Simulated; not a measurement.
SmCd₂

Input file:

```
crystal:
  lattice:
    - [4.8773592353, 0.0, 0.0]
    - [-2.4386796176, 4.2239170011, 0.0]
    - [0.0, 0.0, 3.3874087639]
  atoms:
    - { symbol: Sm, position: [0.0, 0.0, 0.0], spin: 5.0 }
    - { symbol: Cd, position: [0.6666666667, 0.3333333333, 0.57] }
    - { symbol: Cd, position: [0.3333333333, 0.6666666667, 0.43] }
hamiltonian:
  xc: pbe
  pseudopotentials: { kind: paw }
magnetization:
  spin_polarized: true
kpoints:
  mp_grid: { grid: [6, 6, 8] }
scf:
  occupations: { method: fermi_dirac, width: 0.05 }
output:
  forces: true
  stress: true
  eigenvalues: true
  write_density: true
  write_potential: true
  elf: true
  volumetric_format: npy
```

Launched as:

```sh
dft run input.yaml --threads 2 --pin off --max-ram 5120MiB --backend cpu --events-out ev --progress --plain --runs-dir out
```

Below, planes, directions and counts refer to the conventional cell (a = 4.88 Å, b = 4.88 Å, c = 3.39 Å, α = 90.00°, β = 90.00°, γ = 120.00°).

Space group P-3m1; computed pressure about 8 GPa in this cell; the SCF solution may not be the lowest one; no Hubbard U on the f states and no spin–orbit coupling; the program warned that an open shell was started evenly filled; spin-polarised.

Method: Kohn-Sham DFT of a periodic cell, PBE, built-in PAW.

Core electrons are frozen (PAW), and the valence fields are smoothed inside the atomic spheres.

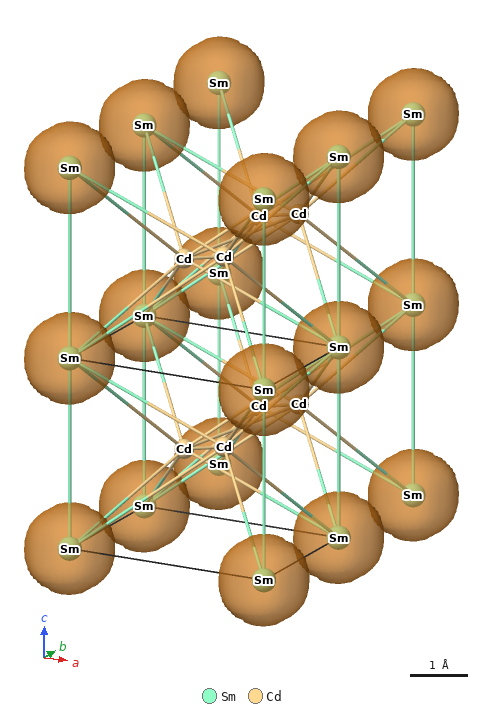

Figure 1. Isosurfaces of the magnetisation density (up minus down) at +0.4 (orange) and −0.4 e/Å³ (purple), seen slightly off an axis. Sticks mark near contacts.

Where is the spin, and how is it ordered?

Answer. The spin density sits on Sm: +5.7 μB in one cell of 3 atoms: parallel moments, as they must be, since the calculation's own cell holds one magnetic site. The cell of the calculation (3 atoms) carries 6.0 μB of net spin moment. Only one sign reaches the isovalue.

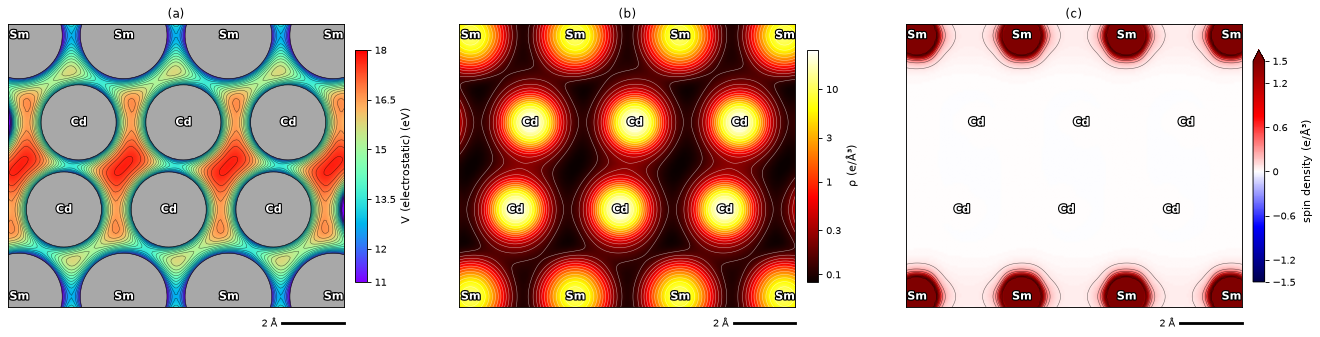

Figure 2. (a) electrostatic potential (local pseudopotential plus Hartree) felt by an electron; (b) valence charge density (pseudo); (c) spin density on the (110) plane of the conventional cell. Grey discs cover the atomic cores in the potential map.

What does the map show?

Answer. Atoms in the plane: Sm and Cd.
Cd–Cd (2.86 Å): ρ is about 0.25 e/Å³ halfway.
Sm–Cd (3.17 Å): the density is about 0.15 e/Å³ at the midpoint.
Sm–Sm (3.39 Å): the density is about 0.1 e/Å³ at the midpoint.
Sm–Cd (3.41 Å): ρ is about 0.12 e/Å³ halfway.
Between the atoms the lowest density in this plane is 0.08 e/Å³.

Outside the cores the potential energy rises away from the atoms and is highest about 2.0 Å from the nearest atoms; its zero is arbitrary.

Timing: the PBE single point behind this (3 atoms in its input) took 23 s of wall time on 2 threads of Arm Neoverse V1, with a peak memory of 0.49 GiB. The host was shared, and the program was a development build.
